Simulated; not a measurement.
**Run report: LaGa₃Pd₂, single-point calculation**

- system: LaGa₃Pd₂ (P6/mmm, 6 atoms in the cell)
- method: DFT PBEsol, scalar-relativistic, plane waves, PAW, no spin polarisation

The structure derives from an entry of the Crystallography Open Database. Figures and captions count atoms from 1; the log counts them from 0 in places.

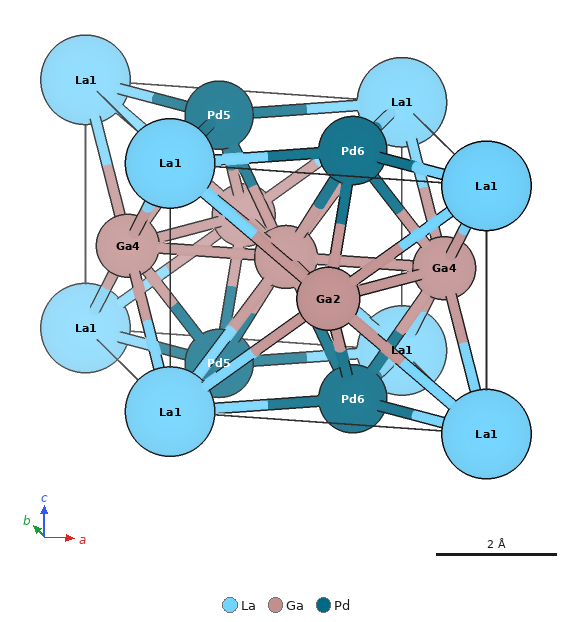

**Figure 1.** The structure (ball-and-stick view of the cell of the calculation, seen slightly off an axis; atoms are numbered from 1 in the order of the input). An atom can appear more than once, as a periodic image.

**The input**
```yaml
crystal:
  lattice:
    - [5.462188, 0.0, 0.0]
    - [-2.731094, 4.73039356, 0.0]
    - [0.0, 0.0, 4.29020661]
  atoms:
    - { symbol: La, position: [0.0, 0.0, 0.0] }
    - { symbol: Ga, position: [0.5, 0.0, 0.5] }
    - { symbol: Ga, position: [0.5, 0.5, 0.5] }
    - { symbol: Ga, position: [0.0, 0.5, 0.5] }
    - { symbol: Pd, position: [0.3333333333, 0.6666666667, 0.0] }
    - { symbol: Pd, position: [0.6666666667, 0.3333333333, 0.0] }
basis:
  ecutwfc: 420
kpoints:
  mp_grid: { grid: [6, 6, 4] }
hamiltonian:
  xc: pbesol
scf:
  occupations: { method: gaussian, width: 0.1 }
output:
  forces: true
  stress: true
  eigenvalues: true
```

Launch command:
```bash
dft run input.yaml --threads 8 --pin off --max-ram 14336MiB --backend cpu --events-out ev --progress --plain --runs-dir out
```

**What the program printed**
```
Engine: dft, x86_64-unknown-linux-gnu
Pseudopotentials: kind: paw
Pseudopotential: La, paw, valence charge 11, recommended cutoff 420 eV (normal), La.paw
Pseudopotential: Ga, paw, valence charge 13, recommended cutoff 420 eV (normal), Ga.paw
Pseudopotential: Pd, paw, valence charge 18, recommended cutoff 420 eV (normal), Pd.paw
Functional definition: PBEsol
  exchange = pbesol_x
  correlation = pbesol_c
Crystal: 6 atoms, lattice volume = 110.852 Å³
Basis set: ecut = 420 eV, 2169 PW (Γ), exchange–correlation on 80×80×60 points (8 copies of the dense FFT grid, shifted against one another)
Bands: 52, of which v1, the nominal top of the filled ones, is band 43 counted from 1 (42 counted from 0)
Symmetry: 24 space group operations
Space group: P6/mmm (ITA 191), of the structure as read, at distance tolerance 4.8e-5 Å
k-points: 21 of 144
Non-local potential: La, projectors of the file, l = 0: 3, l = 1: 2, l = 2: 2, l = 3: 3
Non-local potential: Ga, projectors of the file, l = 0: 2, l = 1: 2, l = 2: 3, l = 3: 1
Non-local potential: Pd, projectors of the file, l = 0: 2, l = 1: 2, l = 2: 2, l = 3: 1
PAW form: soft (Blöchl's): semilocal exchange-correlation on the pseudo side does not see the compensation charge
PAW frozen core: La, regenerated for the run's functional, and the local potential with it (the file was generated under x = pbe(κ = 0.804, μ = 0.2195149727645171), c = pbe(β = 0.06672455060314922))
PAW frozen core: Ga, regenerated for the run's functional, and the local potential with it (the file was generated under x = pbe(κ = 0.804, μ = 0.2195149727645171), c = pbe(β = 0.06672455060314922))
PAW frozen core: Pd, regenerated for the run's functional, and the local potential with it (the file was generated under x = pbe(κ = 0.804, μ = 0.2195149727645171), c = pbe(β = 0.06672455060314922))
PAW one-centre angular grid: La, 590 points (default); XC on 64 Gauss nodes
PAW one-centre angular grid: Ga, 590 points (default); XC on 64 Gauss nodes
PAW one-centre angular grid: Pd, 590 points (default); XC on 64 Gauss nodes
Initial density: superposition of atomic densities (neutral atoms: chi_scale 0, normalization atom), corrected by the library's trained network
Initial wavefunctions: pseudopotential atomic-orbital guess
Functional: x = pbesol(κ = 0.804, μ = 0.12345679012345678), c = pbesol(β = 0.046)
SCF iter   1: F=—  HF=-31208.844860 eV  |F-HF|=—  |Δ(HF+E_count)|=         —  Δρ=7.36e-3  dr2=6.87e-2  ethr=1.77e-3  ⟨swp⟩=6.0  Hψ=3811  notcnv=0
preconditioner: auto → Kerker (q_TF=auto, 2.615 Å⁻¹)  [metal: Δε(μ)=0.043 eV  Ē_g=11.592 eV  σ=0.100 eV  W_gap=0.23  n_scr=26 (ndim 8)  ℏωp=29.1 eV  f_vac=0.000  D(μ)=3.10/eV (n_scr^D=20)]
SCF iter   2: F=—  HF=-31208.832493 eV  |F-HF|=—  |Δ(HF+E_count)|=   1.24e-2  Δρ=2.37e-3  dr2=1.01e-2  ethr=7.99e-5  ⟨swp⟩=2.2  Hψ=1965  notcnv=0
SCF iter   3: F=—  HF=-31208.831239 eV  |F-HF|=—  |Δ(HF+E_count)|=   1.25e-3  Δρ=1.27e-3  dr2=3.44e-3  ethr=1.17e-5  ⟨swp⟩=2.0  Hψ=1546  notcnv=0
SCF iter   4: F=—  HF=-31208.830391 eV  |F-HF|=—  |Δ(HF+E_count)|=   8.48e-4  Δρ=2.27e-4  dr2=1.31e-4  ethr=4.00e-6  ⟨swp⟩=2.0  Hψ=1478  notcnv=0
SCF iter   5: F=—  HF=-31208.830353 eV  |F-HF|=—  |Δ(HF+E_count)|=   3.73e-5  Δρ=1.68e-4  dr2=2.86e-5  ethr=1.52e-7  ⟨swp⟩=2.0  Hψ=1867  notcnv=0
SCF iter   6: F=—  HF=-31208.830347 eV  |F-HF|=—  |Δ(HF+E_count)|=   6.22e-6  Δρ=4.41e-5  dr2=2.68e-6  ethr=3.33e-8  ⟨swp⟩=2.0  Hψ=1760  notcnv=0
SCF iter   7: F=—  HF=-31208.830347 eV  |F-HF|=—  |Δ(HF+E_count)|=   6.74e-9  Δρ=9.94e-6  dr2=1.97e-7  ethr=3.12e-9  ⟨swp⟩=2.0  Hψ=1816  notcnv=0
SCF iter   8: F=-31208.830347 eV  HF=-31208.830347 eV  |F-HF|=1.19e-8  |Δ(HF+E_count)|=   3.90e-8  Δρ=3.42e-6  dr2=2.24e-8  ethr=1.16e-10  ⟨swp⟩=8.3  Hψ=4630  notcnv=0
SCF 1 converged in 8 iterations: F = -31208.830347 eV  dr2 = 2.24e-8
  greatest PAW one-centre occupation: 0.999 electrons in one spin orbital (limit 2), on the Pd atom at site 5 (counted from 0), in its partial waves of l = 0
SCF converged after 8 iterations
Free energy (F): -31208.830347 eV
Harris-Foulkes:  -31208.830347 eV  (|F-HF|=1.19e-8)
Internal energy: -31208.814230 eV  (E = F + TS)
E sigma→0 (E₀):  -31208.822288 eV
Entropy (-TS):   -0.016117 eV (-2.686 meV/atom)
Fermi energy:    13.939975 eV
--- Per-component energies (eV) ---
  E_band       = -450.169805
  E_kinetic    = 1570.372098
  E_local      = -10742.948023  (includes V_loc(G=0)·N_el)
  E_nonlocal   = 1810.433069
  E_hartree    = 4808.572959
  E_xc         = -681.951048
  E_vxc        = -747.465220  (∫ρ·V_xc dr)
  E_paw        = -18546.515052  (= ΣΔE_a)
  E_vpaw       = -1957.703312  (= ΣTr[D̂ρ^β])
  E_aug_tail   = -0.000001  (compensation charges beyond the density's cutoff)
  E_ewald      = -9430.141723
  E_core_change = 3.363491  (= ΣΔE_core)
  E_smearing   = -0.016117  (= −TS)
  E_closure    = -0.000000  (closes the sum)
  Σ components = -31208.830347   (vs F -31208.830347, Δ=0.00e0)
--- Forces (eV/Å), atoms counted from 1 ---
  atom   1  La    -0.00000000     0.00000000     0.00000000
  atom   2  Ga    -0.00000000     0.00000000     0.00000000
  atom   3  Ga     0.00000000    -0.00000000     0.00000000
  atom   4  Ga     0.00000000     0.00000000     0.00000000
  atom   5  Pd     0.00000000     0.00000000     0.00000000
  atom   6  Pd     0.00000000    -0.00000000     0.00000000
  max |Σ_I F_I| component: 1.05e-29 eV/Å
--- Stress (GPa, compression-positive) ---
       -3.510703       0.000000       0.000000
       -0.000000      -3.510703       0.000000
        0.000000       0.000000      -2.435390
  P = ⅓ Tr σ = -3.1523 GPa (-31.523 kbar)
--- Band table (eV; the first three rows and the last of 21) ---
  k-point 0: bands = ["-70.5377", "-70.5338", "-36.3891", "-36.3829", "-36.2704", "-36.2704", "-36.2377", "-36.2377", "-18.3099", "-2.1148", "-2.1148", "-1.9572", "-0.9938", "-0.8643", "-0.8643", "-0.7744", "-0.6803", "-0.6706", "-0.6706", "-0.5602", "-0.5602", "-0.5144", "-0.5144", "-0.5105", "-0.4702", "-0.4702", "-0.3690", "4.0442", "8.4863", "9.4622", "9.4622", "10.0301", "10.0772", "10.0772", "11.0677", "11.0677", "11.1987", "11.1987", "11.6362", "11.6362", "12.9539", "13.3980", "13.5044", "13.5044", "13.8110", "16.3164", "16.3756", "16.3756", "16.5465", "16.5465", "16.5759", "16.6170"]
  k-point 1: bands = ["-70.5377", "-70.5338", "-36.3898", "-36.3832", "-36.2703", "-36.2703", "-36.2377", "-36.2377", "-18.3030", "-2.1196", "-2.1167", "-2.1167", "-0.9791", "-0.8638", "-0.8638", "-0.8029", "-0.6590", "-0.6395", "-0.6395", "-0.5623", "-0.5623", "-0.5117", "-0.5076", "-0.5076", "-0.4676", "-0.4676", "-0.3689", "4.5937", "8.9839", "8.9839", "9.1684", "9.6571", "10.4777", "10.4777", "10.4825", "10.4825", "11.0908", "11.3328", "11.3328", "12.1923", "12.1923", "12.8640", "13.4790", "13.4790", "15.2326", "15.8750", "15.8750", "16.0924", "16.3371", "16.4573", "16.4573", "16.6524"]
  k-point 2: bands = ["-70.5377", "-70.5338", "-36.3905", "-36.3835", "-36.2702", "-36.2702", "-36.2377", "-36.2377", "-18.2960", "-2.2704", "-2.1185", "-2.1185", "-0.9658", "-0.8634", "-0.8634", "-0.8307", "-0.6393", "-0.6086", "-0.6086", "-0.5643", "-0.5643", "-0.5130", "-0.5003", "-0.5003", "-0.4650", "-0.4650", "-0.3689", "5.4114", "8.4840", "8.7248", "8.7248", "10.0703", "10.0703", "10.5635", "10.6187", "10.6187", "10.6741", "11.3340", "11.3895", "11.3895", "13.3057", "13.3057", "13.3648", "13.3648", "14.4713", "14.4713", "15.5685", "16.1504", "16.3578", "16.4444", "16.4444", "16.5446"]
  k-point 20: bands = ["-70.5358", "-70.5358", "-36.3870", "-36.3870", "-36.2735", "-36.2540", "-36.2540", "-36.2346", "-18.2932", "-2.2305", "-2.1126", "-2.1126", "-0.8078", "-0.7568", "-0.7568", "-0.7007", "-0.7007", "-0.6426", "-0.6426", "-0.6224", "-0.5651", "-0.5496", "-0.5496", "-0.5459", "-0.5458", "-0.5458", "-0.4991", "6.2979", "6.2979", "8.0793", "9.7661", "9.7661", "10.1442", "10.7395", "10.7395", "10.9082", "10.9082", "11.1281", "11.9284", "12.3703", "12.3703", "12.8808", "13.2241", "14.8006", "14.8006", "16.2535", "16.4139", "16.4139", "16.4317", "16.4317", "16.4394", "16.5394"]
```

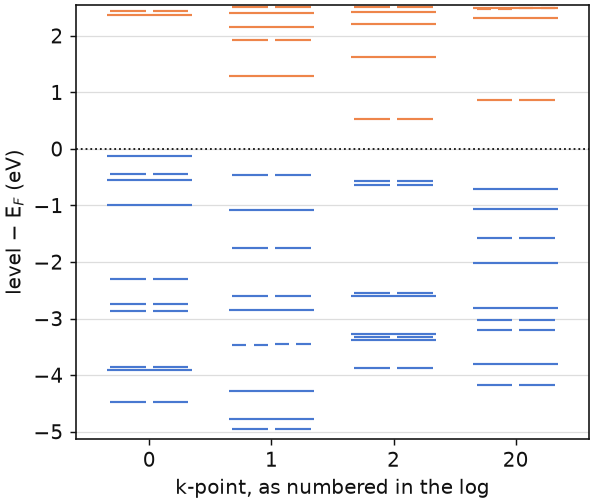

**Figure 2.** Kohn–Sham levels near the Fermi level (dotted) at the few k-points that the log prints; levels within 0.02 eV of each other stand side by side. The system is metallic on the full mesh.

**Summary**

```csv
quantity,value
outcome,converged
space group (tolerance 0.01 Å),P6/mmm (191)
electrons treated,86
free energy,−31208.8303 eV
Fermi energy,13.940 eV
gap on the k-point mesh,none (metallic)
pressure,−3.15 GPa
largest force (length of the vector),under 0.001 eV/Å
hardware,"8 threads of Intel Xeon (Sapphire Rapids), 64 GiB of memory available, shared host"
wall time,1.5 s (CPU time 9.2 s)
peak memory,0.72 GiB
```
